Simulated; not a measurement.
# A series of single points on Si12F

System: Si12F (slab, 13 atoms in the cell).
Method: DFT PBE+D3(BJ), scalar-relativistic, plane waves, PAW, spin-polarised.

The 6 runs differ only in the geometry, by a shift of atoms along one path in a fixed cell. The shift s is measured from run 3: F13 moves along the Cartesian direction (0.00, 1.00, 0.00). The structure derives from an entry of the Crystallography Open Database.

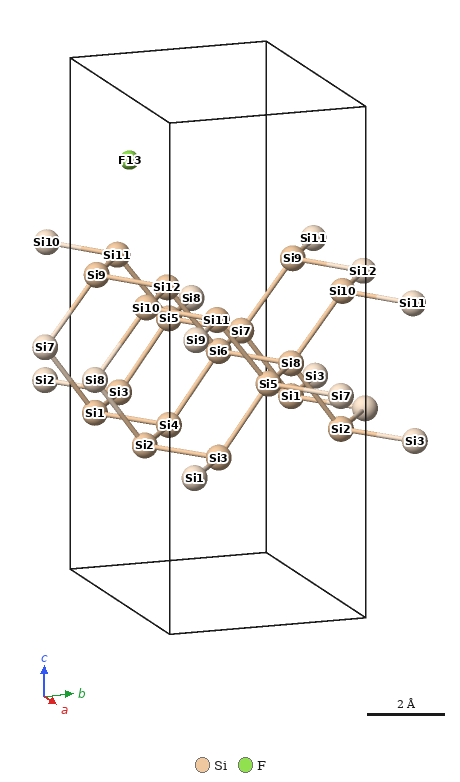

Figure 1. The structure of run 3 (ball-and-stick view of the cell of the calculation, with the vacuum cut short, seen slightly off an axis; neighbours outside the cell are drawn fainter; atoms are numbered from 1 in the order of the input).

**Input of run 3**
```yaml
crystal:
  lattice:
    - [7.6671881066, 0.0, 0.0]
    - [0.0, 5.4215207028, 0.0]
    - [0.0, 0.0, 20.6877892746]
  atoms:
    - { symbol: Si, position: [0.25, 0.0, 0.1933507707] }
    - { symbol: Si, position: [0.75, 0.0, 0.1933507707] }
    - { symbol: Si, position: [0.0, 0.25, 0.1933507707] }
    - { symbol: Si, position: [0.5, 0.25, 0.1933507707] }
    - { symbol: Si, position: [0.0, 0.5038916242, 0.2835650177] }
    - { symbol: Si, position: [0.5, 0.5038916242, 0.2835650177] }
    - { symbol: Si, position: [0.25, 0.7461083758, 0.2835650177] }
    - { symbol: Si, position: [0.75, 0.7461083758, 0.2835650177] }
    - { symbol: Si, position: [0.25, 0.0085912032, 0.3716099953] }
    - { symbol: Si, position: [0.75, 0.0085912032, 0.3716099953] }
    - { symbol: Si, position: [0.0, 0.2414087968, 0.3716099953] }
    - { symbol: Si, position: [0.5, 0.2414087968, 0.3716099953] }
    - { symbol: F, position: [0.25, 0.1752578699, 0.5166230733], spin: 1.0 }
basis:
  ecutwfc: 420
kpoints:
  mp_grid: { grid: [4, 5, 1] }
hamiltonian:
  xc: pbe
  dispersion: d3bj
scf:
  occupations: { method: gaussian, width: 0.05 }
output:
  forces: true
  eigenvalues: true
  populations: true
magnetization:
  spin_polarized: true
efield:
  axis: 3
  dipole_correction: true
  ramp_width: 0.04
```

Command:
```bash
dft run input.yaml --threads 2 --pin off --max-ram 6144MiB --backend cpu --events-out ev --progress --plain --runs-dir out
```

Run 5 differs from it as follows:
```diff
-    - { symbol: F, position: [0.25, 0.1752578699, 0.5166230733], spin: 1.0 }
+    - { symbol: F, position: [0.25, 0.5085912032, 0.5166230733], spin: 1.0 }
```

**Results, with one run withheld**

```csv
run,shift s of F13 (Å),"free energy per atom, from the lowest run given (meV)",force along the path (eV/Å)
1,−1.8072,11.48,0.270
2,−0.9036,0.00,0.021
3,0.0000,7.19,−0.184
4,0.9036,20.83,−0.192
5,1.8072,?,?
6,2.7108,28.64,0.172
```

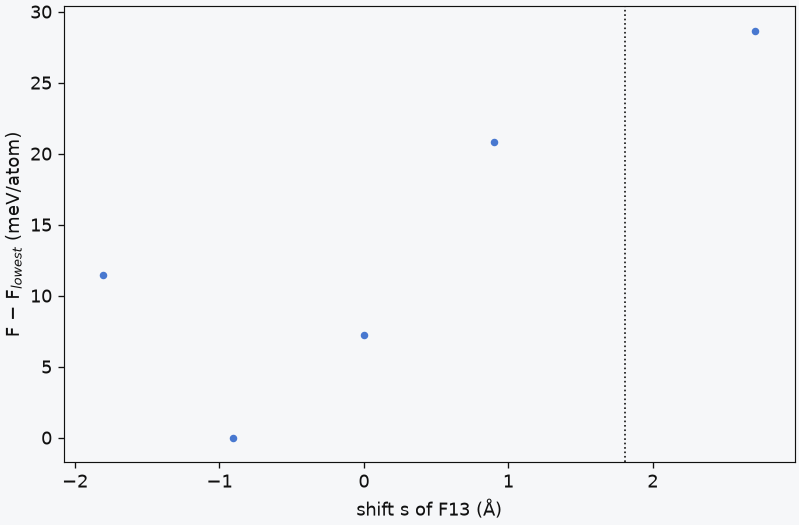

Figure 2. Free energy per atom of the runs given; the dotted line marks run 5.

What should run 5 give?

A cubic polynomial in the coordinate, fitted to the 5 runs given, misses them by at most 0.27 meV per atom. With x = s − 0.1807, it reads F = 9.4808 + 14.833 x + 3.1906 x² − 2.3961 x³ (meV per atom). At run 5 it gives 31.74 meV per atom, and the run itself gives 31.67. The slope of the fit gives a force −dF/ds of −0.081 eV/Å along the path (summed over the atoms that move), and the printed forces give −0.088 eV/Å. The fit has its minimum at s = −0.8789 Å.

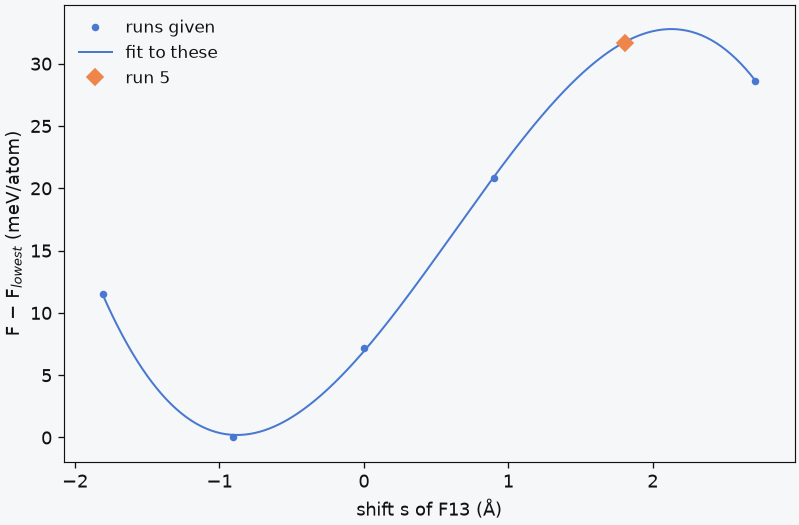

Figure 3. The fit and the withheld run.

**Output, shortened to warnings, some set-up lines, iterations and results (run 5)**
```
Basis set: ecut = 420 eV, 16771 PW (Γ), exchange–correlation on 108×80×288 points (8 copies of the dense FFT grid, shifted against one another)
Symmetry: 2 space group operations
k-points: 9 of 20 (time reversal used)
[...]
SCF iter   1: F=—  HF=-8434.461909 eV  |F-HF|=—  |Δ(HF+E_count)|=         —  Δρ=2.74e-2 (↑1.16e-2 ↓2.74e-2)  dr2=1.61e1  dr2_m=1.15e0  M=0.006 μB ∫|m|=0.128 μB  β_m=0.30  …
SCF iter   2: F=—  HF=-8431.499442 eV  |F-HF|=—  |Δ(HF+E_count)|=    2.96e0  Δρ=5.36e-2 (↑1.13e-2 ↓5.36e-2)  dr2=6.63e1  dr2_m=4.17e0  M=2.357 μB ∫|m|=2.940 μB  β_m=1.00  …
SCF iter   3: F=—  HF=-8430.130818 eV  |F-HF|=—  |Δ(HF+E_count)|=    1.37e0  Δρ=4.06e-2 (↑2.20e-2 ↓4.06e-2)  dr2=9.18e0  dr2_m=7.31e0  M=-0.174 μB ∫|m|=0.401 μB  β_m=0.30  …
SCF iter   4: F=—  HF=-8429.564461 eV  |F-HF|=—  |Δ(HF+E_count)|=   5.66e-1  Δρ=1.58e-2 (↑1.58e-2 ↓8.81e-3)  dr2=9.28e0  dr2_m=1.66e-1  M=1.114 μB ∫|m|=1.691 μB  β_m=0.30  …
SCF iter   5: F=—  HF=-8430.154022 eV  |F-HF|=—  |Δ(HF+E_count)|=   5.90e-1  Δρ=2.82e-2 (↑1.12e-2 ↓2.82e-2)  dr2=5.21e0  dr2_m=3.03e0  M=-0.145 μB ∫|m|=0.374 μB  β_m=0.30  …
[... 54 lines ...]
SCF iter  60: F=-8430.106993 eV  HF=-8430.106993 eV  |F-HF|=8.07e-9  |Δ(HF+E_count)|=  7.79e-10  Δρ=1.21e-6 (↑5.02e-7 ↓1.21e-6)  dr2=2.33e-8  dr2_m=3.31e-9  M=0.668 μB …
SCF iter  61: F=-8430.106993 eV  HF=-8430.106993 eV  |F-HF|=1.07e-7  |Δ(HF+E_count)|=   2.63e-8  Δρ=2.41e-6 (↑4.29e-7 ↓2.41e-6)  dr2=1.08e-7  dr2_m=1.11e-8  M=0.668 μB …
SCF iter  62: F=-8430.106993 eV  HF=-8430.106993 eV  |F-HF|=6.06e-9  |Δ(HF+E_count)|=   7.97e-9  Δρ=1.03e-6 (↑6.91e-7 ↓1.03e-6)  dr2=3.54e-8  dr2_m=1.51e-9  M=0.668 μB …
SCF iter  63: F=-8430.106993 eV  HF=-8430.106993 eV  |F-HF|=4.91e-11  |Δ(HF+E_count)|=   3.00e-8  Δρ=6.35e-7 (↑3.49e-7 ↓6.35e-7)  dr2=7.73e-9  dr2_m=9.73e-10  M=0.668 μB …
SCF 1 converged in 63 iterations: F = -8430.106993 eV  dr2 = 7.73e-9
at 3 of the mixer's solves, the last at iteration 39, it left a direction of its history that read negative out of its fit and stepped the other way along it
SCF converged after 63 iterations
Magnetization: 0.6678 μB (27.8339 up, 27.1661 down)
Absolute magnetization: 0.8965 μB (∫|ρ↑−ρ↓|, with the PAW one-centre terms)
Spin contamination: 0.1250 ħ² per cell (⟨S²⟩ above its minimum at these occupations)
Per-site moments (μB) at R_I (Å): [(0.019189739028878505, 0.9565993027999089), (0.03567158594173329, 0.9565993027999089), (0.0053159509050603685, 0.9565993027999091), (0.005315950905060372, 0.9565993027999091), (0.0027511792647144733, 0.9534721671910992), (0.0027511792647144694, …
Free energy (F): -8430.106993 eV
Harris-Foulkes:  -8430.106993 eV  (|F-HF|=4.91e-11)
Internal energy: -8430.091397 eV  (E = F + TS)
E sigma→0 (E₀):  -8430.099195 eV
Entropy (-TS):   -0.015596 eV (-1.200 meV/atom)
Fermi energy:    -2.855454 eV
Dipole field:    D = -0.152743 V/Å  (p = -0.725889 e·Å, saw-weighted, corrected)
Work function:   Φ+ = 7.9747 eV   Φ− = 4.8148 eV
Levels:          The Fermi level and band energies are counted from a zero that moves with the ramp; work functions are not
--- Per-component energies (eV) ---
  E_band       = -422.461829
  E_kinetic    = 671.728907
  E_local      = -10743.680134  (includes V_loc(G=0)·N_el)
  E_nonlocal   = 388.816366
  E_hartree    = 5004.354277
  E_xc         = -732.202045
  E_vxc        = -649.001015  (∫ρ·V_xc dr)
  E_paw        = -6350.174486  (= ΣΔE_a)
  E_vpaw       = -91.777038  (= ΣTr[D̂ρ^β])
  E_aug_tail   = 0.002093  (compensation charges beyond the density's cutoff)
  E_efield     = 0.055437  (sawtooth field / dipole correction)
  E_vefield    = -7.256474  (∫n·V_field dr)
  E_ewald      = 3334.084141
  E_disp       = -3.075953  (pairwise vdW)
  E_smearing   = -0.015596  (= −TS)
  E_closure    = -0.000000  (closes the sum)
  Σ components = -8430.106993   (vs F -8430.106993, Δ=0.00e0)
--- Forces (eV/Å), atoms counted from 1 ---
  atom   1  Si     0.00000000     0.47519374    -0.00002453
  atom   2  Si     0.00000000     0.52037312    -0.03349475
  atom   3  Si    -0.03121690    -0.46881688    -0.04915222
  atom   4  Si     0.03121690    -0.46881688    -0.04915222
  atom   5  Si     0.02339015    -0.06457499    -0.00224861
  atom   6  Si    -0.02339015    -0.06457499    -0.00224861
[...]
```

Time and hardware: 6 timed runs behind this (PBE+D3(BJ) single point; inputs of 13 atoms) took 28 s to 1.8 min of wall time each (median 40 s), on 2 threads of AMD EPYC 9R45 (Zen 5). The hosts were shared, so the times are rough. The program was a development build.
